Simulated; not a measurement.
## HgS (P3_221): spin-orbit coupling beyond the local functionals

Aim: the spin-orbit change of the gap of HgS (P3_221).

Method: density functionals with and without spin-orbit coupling, plane waves, PAW, in the unnamed code.

## 1. The structure

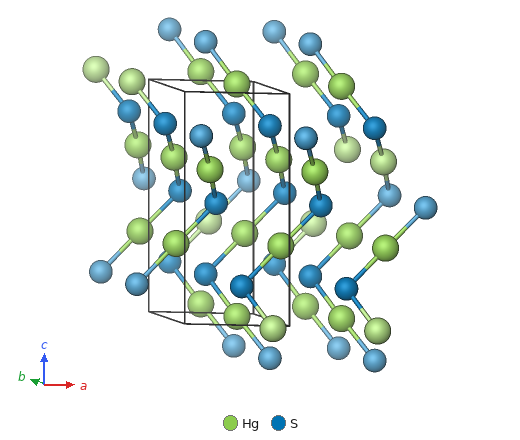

The starting structure, seen slightly off an axis (mercury green, sulfur blue). 2×2×1 cells are drawn. Some periodic images of atoms are drawn too.

As a file:

```cif
data_structure
_symmetry_space_group_name_H-M 'P 1'
_symmetry_Int_Tables_number 1
_cell_length_a 4.4307
_cell_length_b 4.4307
_cell_length_c 9.7456
_cell_angle_alpha 90.000
_cell_angle_beta 90.000
_cell_angle_gamma 120.000
_cell_volume 165.69
loop_
_atom_site_label
_atom_site_type_symbol
_atom_site_fract_x
_atom_site_fract_y
_atom_site_fract_z
_atom_site_occupancy
Hg1 Hg 0.24155 0.00000 0.66667 1
Hg2 Hg 0.75845 0.75845 0.00000 1
Hg3 Hg 0.00000 0.24155 0.33333 1
S4 S 0.54349 0.00000 0.16667 1
S5 S 0.45651 0.45651 0.50000 1
S6 S 0.00000 0.54349 0.83333 1
```

The cell and positions are those that the Materials Project relaxed with its own functionals (PBE, PBE+U or r2SCAN), kept fixed. Spin-orbit coupling is left out unless a step names it. The default PAW set here is soft_2. Its files were made with PBE.

## 2. HSE06, 6×6×2 mesh

This step: DFT, HSE06, plane waves, PAW.

Input file input.yaml:

```yaml
crystal:
  lattice:
    - [4.4307081365, 0.0, 0.0]
    - [-2.2153540683, 3.837105803, 0.0]
    - [0.0, 0.0, 9.745591]
  atoms:
    - { symbol: Hg, position: [0.24155, 0.0, 0.66666667] }
    - { symbol: Hg, position: [0.75845, 0.75845, 0.0] }
    - { symbol: Hg, position: [0.0, 0.24155, 0.33333333] }
    - { symbol: S, position: [0.543488, 0.0, 0.16666667] }
    - { symbol: S, position: [0.456512, 0.456512, 0.5] }
    - { symbol: S, position: [0.0, 0.543488, 0.83333333] }
kpoints:
  mp_grid: { grid: [6, 6, 2] }
  band_path:
    path:
      - [0.0, 0.0, 0.0]
      - [0.5, 0.0, 0.0]
      - [0.33333333, 0.33333333, 0.0]
      - [0.0, 0.0, 0.5]
      - [0.5, 0.0, 0.5]
      - [0.33333333, 0.33333333, 0.5]
      - [0.0, 0.0, 0.3]
    npoints: 1
hamiltonian:
  xc: hse06
scf:
  occupations: { method: fixed }
  n_extra_bands: 6
output:
  eigenvalues: true
  write_density: true
  write_potential: true
  elf: true
  volumetric_format: npy
```

Started as:

```sh
$ dft run input.yaml --threads 3 --pin off --max-ram 64512MiB --backend cuda --events-out ev --progress --plain --runs-dir out --devices 1 --max-vram 24GiB  # rebuilt from the run's record
```

Numbers of over 12 decimals in the logs are rounded to 6 here.

The log of the run:

```text
scf.n_extra_bands = 6 over 39 filled bands (N_el = 78.0): the run solves 45 bands
GPUs: using 1 of 1 available (devices: 1).
Engine: dft, x86_64-unknown-linux-gnu
Pseudopotentials: kind: paw
Pseudopotential: Hg, paw, valence charge 20, recommended cutoff 420 eV (normal), Hg.paw
Pseudopotential: S, paw, valence charge 6, recommended cutoff 420 eV (normal), S.paw
Functional definition: HSE06
  parameter a = 0.25
  parameter omega = 0.11/bohr
  exchange = pbe_x - a*pbe_x_sr(omega) + a*exact_x_sr(omega)
  correlation = pbe_c
davidson cushion auto → on  (no smearing: the cushion is to keep the highest requested band from converging to the state above it; pin scf.eigensolver.cushion to override)
device memory: the entry about to start is reckoned to put 2.5 GiB on a device that reports 69.1 GiB free (of which the cap on the GPU budget leaves the run 24.0 GiB)
GPU FFT provider: cuFFT
GPU libraries: cuBLAS 13.8.2, cuFFT 12.4.0, cuSOLVER 12.3.4
Crystal: 6 atoms, lattice volume = 165.686 Å³
Basis set: ecut = 420 eV, 3267 PW (Γ)
Bands: 45, of which v1, the nominal top of the filled ones, is band 39 counted from 1 (38 counted from 0)
Symmetry: 6 space group operations
Space group: P3221 (ITA 154), of the structure as read, at distance tolerance 5.5e-5 Å
k-points: 14 of 72 (time reversal used)
Non-local potential: Hg, projectors of the file, l = 0: 3, l = 1: 2, l = 2: 2, l = 3: 1
Non-local potential: S, projectors of the file, l = 0: 2, l = 1: 2, l = 2: 2
PAW form: soft (Blöchl's): semilocal exchange-correlation on the pseudo side does not see the compensation charge
PAW frozen core: Hg, regenerated for the run's functional, and the local potential with it (the file was generated under x = pbe(κ = 0.804, μ = 0.219515), c = pbe(β = 0.066725))
PAW frozen core: S, regenerated for the run's functional, and the local potential with it (the file was generated under x = pbe(κ = 0.804, μ = 0.219515), c = pbe(β = 0.066725))
PAW one-centre angular grid: Hg, 590 points (default); XC on 64 Gauss nodes
PAW one-centre angular grid: S, 110 points (default); XC on 64 Gauss nodes
Initial density: superposition of atomic densities (neutral atoms: chi_scale 0, normalization atom), corrected by the library's trained network
Initial wavefunctions: pseudopotential atomic-orbital guess
GPU buffer pool allocated for 64800 grid points (all kernels)
GPU transforms: local potential and band sums: pruned to the plane-wave sphere, on 30×30×72
Functional: x = pbe(κ = 0.804, μ = 0.219515), c = pbe(β = 0.066725), warm-up for x = pbe(κ = 0.804, μ = 0.219515) + 0.25 (exact − pbe) at short range (hse, ω = 0.207870 Å⁻¹), c = pbe(β = 0.066725); HSE06 as pw.x's `hse` composes it (authors' and Libxc's form: `xc: wpbeh`)
[...]
Frozen-core exchange: fock
SCF iter   1: F=—  HF=-44159.024342 eV  |F-HF|=—  |Δ(HF+E_count)|=         —  Δρ=5.65e-5  dr2=2.02e-6  ethr=5.64e-7  ⟨swp⟩=3.0  Hψ=1589  notcnv=0
preconditioner: auto → none  [insulator: Δε(μ)=2.626 eV  Ē_g=11.009 eV  n_scr=36 (ndim 8)  ℏωp=21.2 eV  f_vac=0.079]
iter 2 solved again at ethr=2.01e-10 eV; its pass at ethr=2.46e-9 eV (dr2=1.57e-7 eV) is discarded
SCF iter   2: F=—  HF=-44159.024341 eV  |F-HF|=—  |Δ(HF+E_count)|=   5.47e-7  Δρ=1.92e-5  dr2=2.42e-7  ethr=2.01e-10  ⟨swp⟩=2.1  Hψ=3073  notcnv=0
SCF iter   3: F=-44159.024342 eV  HF=-44159.024342 eV  |F-HF|=9.84e-9  |Δ(HF+E_count)|=   4.73e-7  Δρ=2.43e-6  dr2=1.36e-8  ethr=2.01e-10  ⟨swp⟩=4.9  Hψ=1921  notcnv=0  defer=7
SCF 3 converged in 3 iterations: F = -44159.024342 eV  dr2 = 1.36e-8
[...]
hybrid outer 2: dexx = +1.047e-6 eV, tail = 8.08e-8 eV, Δε = 1.72e-3 eV (about 5.34e-5 eV left of the loop's levels)
device memory: the entry about to start is reckoned to put 1.0 GiB on a device that reports 65.9 GiB free (of which the cap on the GPU budget leaves the run 24.0 GiB)
NSCF: frozen V_eff on 7 k-points
hybrid SCF converged: 2 outer / 9 inner (+3 warm-up), last move |dexx| = 1.05e-6 eV, tail = 8.08e-8 eV
Stability not checked: this state was not tested for a lower state beside it, because the functional holds exact exchange (a hybrid, or Hartree-Fock), whose exchange loop this test does not read (fock_operator; see scf.lower_state_search)
Free energy (F): -44159.024342 eV
Frozen-core exchange: fock
Harris-Foulkes:  -44159.024342 eV  (|F-HF|=9.84e-9)
Internal energy: -44159.024342 eV  (E = F + TS)
E sigma→0 (E₀):  -44159.024342 eV
Fermi energy:    5.790859 eV
--- Per-component energies (eV) ---
  E_band       = -1756.730076
  E_kinetic    = 2123.537188
  E_local      = -10652.640130  (includes V_loc(G=0)·N_el)
  E_nonlocal   = 310.327472
  E_hartree    = 4515.243721
  E_xc         = -757.787512
  E_vxc        = -828.810560  (∫ρ·V_xc dr)
  E_exx        = -266.274339  (= α·E_x^exact, valence–valence)
  E_paw        = -31569.674725  (= ΣΔE_a)
  E_vpaw       = -1207.089796  (= ΣTr[D̂ρ^β])
  E_aug_tail   = 0.002810  (compensation charges beyond the density's cutoff)
  E_ewald      = -7855.982503
  E_core_change = -5.776325  (= ΣΔE_core)
  E_smearing   = -0.000000  (= −TS)
  E_closure    = 0.000000  (closes the sum)
  Σ components = -44159.024342   (vs F -44159.024342, Δ=0.00e0)
--- Band table (eV; the first three rows and the last of 14) ---
  k-point 0: bands = [... 35 lower, 4.6368, 5.6622, 5.7849, 5.7849, 8.4164, 10.2933, 10.2933, 11.7202, ... 2 higher]
  k-point 1: bands = [... 35 lower, 4.7239, 5.7322, 5.7909, 5.7909, 9.3149, 9.3149, 9.9754, 11.6844, ... 2 higher]
  k-point 2: bands = [... 35 lower, 4.8117, 5.2814, 5.5078, 5.7321, 8.8550, 10.5424, 10.7512, 11.1953, ... 2 higher]
  k-point 13: bands = [... 35 lower, 4.0809, 4.4250, 4.4250, 5.3130, 9.9793, 10.4250, 10.4250, 11.7538, ... 2 higher]
```

It took 18 s on 1 × NVIDIA H100 80GB HBM3 (shared by 3 runs) with 3 threads of AMD EPYC 7R13 (Zen 3), shared host; peak memory 1.5 GiB; 36 s of CPU time.

The column dr2 measures how far the density is from self-consistency, as an energy; F and HF (Harris–Foulkes) agree once it is small.

This step gave:

```yaml
gap: 2.606 eV
valence_top_at: k = (0.000, 0.000, 0.300)
conduction_bottom_at: Γ
least_direct_gap: 2.631 eV
exact_exchange_fraction: 0.25
```

The gap is indirect, with the least direct gap 0.03 eV higher.

## 3. HSE06+SOC, 6×6×2 mesh

The many-body steps leave out spin-orbit coupling, so its effect is taken from a two-component run, with twice the bands.

This step: DFT, HSE06 with spin-orbit coupling, plane waves, PAW.

input.yaml: that of step 2 with these lines changed.

```diff
@@ -28,3 +28,6 @@
   occupations: { method: fixed }
-  n_extra_bands: 6
+  n_extra_bands: 12
+magnetization:
+  noncollinear: true
+  spin_orbit: true
 output:
```

The log of the run:

```text
[...]
GPUs: using 1 of 1 available (devices: 1).
[...]
non-collinear run that drives no moment, with spin-orbit: no starting moment large enough to seed its density (crystal.atoms[].spin), no starting occupations that ask for one, no magnetisation constraint and no magnetic field, so the semilocal B_xc is pinned to zero
[...]
GPU FFT provider: cuFFT
GPU libraries: cuBLAS 13.8.2, cuFFT 12.4.0, cuSOLVER 12.3.4
Crystal: 6 atoms, lattice volume = 165.686 Å³
Basis set: ecut = 420 eV, 3267 PW (Γ)
Bands: 90, of which v1, the nominal top of the filled ones, is band 78 counted from 1 (77 counted from 0)
Symmetry: 6 space group operations + 6 with time reversal
[...]
k-points: 14 of 72 (time reversal used)
Projection manifold: j_resolved (fully-relativistic pseudo-atomic orbitals)
[...]
GPU buffer pool allocated for 64800 grid points (all kernels)
[...]
SCF iter   1: F=—  HF=-44269.549476 eV  |F-HF|=—  |Δ(HF+E_count)|=         —  Δρ=2.91e-2  dr2=1.29e0  dr2_m=0.00e0 (ungated)  ethr=1.00e-1  |M|=0.00e0 ∫|m|=0.00e0 μB  |m|>n=0.0e0 m-floor=0.0e0 τ_xc=0.0e0  β_m=0.30  ⟨swp⟩=5.8  Hψ=4224  notcnv=0
[...]
SCF iter   5: F=-44269.368977 eV  HF=-44269.368983 eV  |F-HF|=5.92e-6  |Δ(HF+E_count)|=   1.05e-5  Δρ=3.05e-4  dr2=6.56e-5  dr2_m=0.00e0 (ungated)  ethr=8.01e-7  |M|=0.00e0 ∫|m|=0.00e0 μB  |m|>n=0.0e0 m-floor=0.0e0 τ_xc=0.0e0  ⟨swp⟩=3.0  Hψ=3222  notcnv=0
SCF 1 stopped early in 5 iterations: F = -44269.368977 eV  dr2 = 6.56e-5
[...]
GPU FFT provider: cuFFT
GPU libraries: cuBLAS 13.8.2, cuFFT 12.4.0, cuSOLVER 12.3.4
Projection manifold: j_resolved (fully-relativistic pseudo-atomic orbitals)
[...]
GPU buffer pool allocated for 64800 grid points (all kernels)
[...]
Frozen-core exchange: fock
SCF iter   1: F=—  HF=-44204.827015 eV  |F-HF|=—  |Δ(HF+E_count)|=         —  Δρ=7.37e-3  dr2=6.82e-2  dr2_m=0.00e0 (ungated)  ethr=8.41e-7  |M|=0.00e0 ∫|m|=0.00e0 μB  |m|>n=0.0e0 m-floor=0.0e0 τ_xc=0.0e0  β_m=0.30  ⟨swp⟩=7.0  Hψ=6403  notcnv=0
[...]
SCF iter   5: F=-44204.832495 eV  HF=-44204.832502 eV  |F-HF|=7.84e-6  |Δ(HF+E_count)|=   4.20e-4  Δρ=1.22e-4  dr2=2.03e-5  dr2_m=0.00e0 (ungated)  ethr=1.85e-7  |M|=0.00e0 ∫|m|=0.00e0 μB  |m|>n=0.0e0 m-floor=0.0e0 τ_xc=0.0e0  ⟨swp⟩=4.0  Hψ=3552  notcnv=0
SCF 2 stopped early in 5 iterations: F = -44204.832495 eV  dr2 = 2.03e-5
[...]
hybrid outer 1: dexx = +3.290e-2 eV, tail = 1.21e-4 eV
GPU FFT provider: cuFFT
GPU libraries: cuBLAS 13.8.2, cuFFT 12.4.0, cuSOLVER 12.3.4
Projection manifold: j_resolved (fully-relativistic pseudo-atomic orbitals)
GPU buffer pool allocated for 64800 grid points (all kernels)
[...]
Frozen-core exchange: fock
SCF iter   1: F=—  HF=-44204.832577 eV  |F-HF|=—  |Δ(HF+E_count)|=         —  Δρ=6.09e-5  dr2=5.62e-6  dr2_m=0.00e0 (ungated)  ethr=7.76e-7  |M|=0.00e0 ∫|m|=0.00e0 μB  |m|>n=0.0e0 m-floor=0.0e0 τ_xc=0.0e0  β_m=0.30  ⟨swp⟩=3.1  Hψ=3135  notcnv=0
[...]
SCF iter   4: F=-44204.832577 eV  HF=-44204.832577 eV  |F-HF|=6.55e-11  |Δ(HF+E_count)|=   5.83e-8  Δρ=2.67e-6  dr2=8.67e-9  dr2_m=0.00e0 (ungated)  ethr=5.46e-12  |M|=0.00e0 ∫|m|=0.00e0 μB  |m|>n=0.0e0 m-floor=0.0e0 τ_xc=0.0e0  ⟨swp⟩=2.0  Hψ=5976  notcnv=0
SCF 3 converged in 4 iterations: F = -44204.832577 eV  dr2 = 8.67e-9
[...]
NSCF: frozen V_eff on 7 k-points
[...]
Magnetization: |M| = 0.0000 μB,  M = (+0.0000, +0.0000, +0.0000) μB
Absolute magnetization: 0.0000 μB (∫|m|)
  site 0: m = (+0.0000, +0.0000, +0.0000) μB, |m| = 0.0000 μB  (R = 0.99 Å)
  site 1: m = (+0.0000, +0.0000, +0.0000) μB, |m| = 0.0000 μB  (R = 0.99 Å)
  site 2: m = (+0.0000, +0.0000, +0.0000) μB, |m| = 0.0000 μB  (R = 0.99 Å)
  site 3: m = (+0.0000, +0.0000, +0.0000) μB, |m| = 0.0000 μB  (R = 0.99 Å)
  site 4: m = (+0.0000, +0.0000, +0.0000) μB, |m| = 0.0000 μB  (R = 0.99 Å)
  site 5: m = (+0.0000, +0.0000, +0.0000) μB, |m| = 0.0000 μB  (R = 0.99 Å)
Free energy (F): -44204.832577 eV
Frozen-core exchange: fock
[...]
Internal energy: -44204.832577 eV  (E = F + TS)
E sigma→0 (E₀):  -44204.832577 eV
Fermi energy:    5.811449 eV
[...]
--- Band table (eV; the first three rows and the last of 14) ---
  k-point 0: bands = [... 74 lower, 5.7910, 5.7910, 5.8006, 5.8006, 8.4431, 8.4431, 10.2258, 10.2258, ... 8 higher]
  k-point 1: bands = [... 74 lower, 5.8054, 5.8054, 5.8114, 5.8114, 9.2967, 9.2967, 9.3488, 9.3488, ... 8 higher]
  k-point 2: bands = [... 74 lower, 5.5070, 5.5215, 5.7174, 5.7585, 8.8644, 8.8697, 10.4954, 10.5529, ... 8 higher]
  k-point 13: bands = [... 74 lower, 4.4300, 4.4319, 5.3181, 5.3181, 9.9607, 9.9607, 10.3608, 10.3853, ... 8 higher]
```

Elapsed: 80 s, on 1 × NVIDIA H100 80GB HBM3 (shared by 3 runs) with 3 threads; peak memory 2.6 GiB; 2.7 min of CPU time.

This step gave:

```yaml
gap: 2.613 eV
valence_top_at: k = (0.000, 0.000, 0.300)
conduction_bottom_at: Γ
least_direct_gap: 2.642 eV
exact_exchange_fraction: 0.25
```

The gap stands +0.01 eV against HSE06.

## 4. Together

Times are wall times on 1 × NVIDIA H100 80GB HBM3 (shared by 3 runs) with 3 threads of AMD EPYC 7R13 (Zen 3), shared host, good to a factor of about two.

```tsv
level	gap (eV)	with coupling (eV)	change (eV)	time	with coupling
HSE06	2.61	2.61	+0.01	18 s	80 s
```

## 5. Results

| Property | Result |
| --- | --- |
| HSE06 | 2.61 eV |
| HSE06+SOC | 2.61 eV |

**Reading.** Spin-orbit coupling changes the gap by +0.01 eV and the least direct gap by +0.01 eV.

[Paths, hosts, dates, memory and timing lines, banners, echoed tables and standing remarks are left out of the program output.]

[Logs are printed without paths, hosts, clocks, repeated set-up lines and the standing remarks that a program may print on its own settings, such as how far it seeks lower states.]

[Runs of the session that timed out or met a known fault of the program may be left out.]

[Cells called generated may have been cut or substituted from an entry of the Crystallography Open Database or the Materials Project.]

[Hosts, paths, dates, database ids (printed as entryN), source tags and the programs' standing remarks are cut or masked in the printed files.]
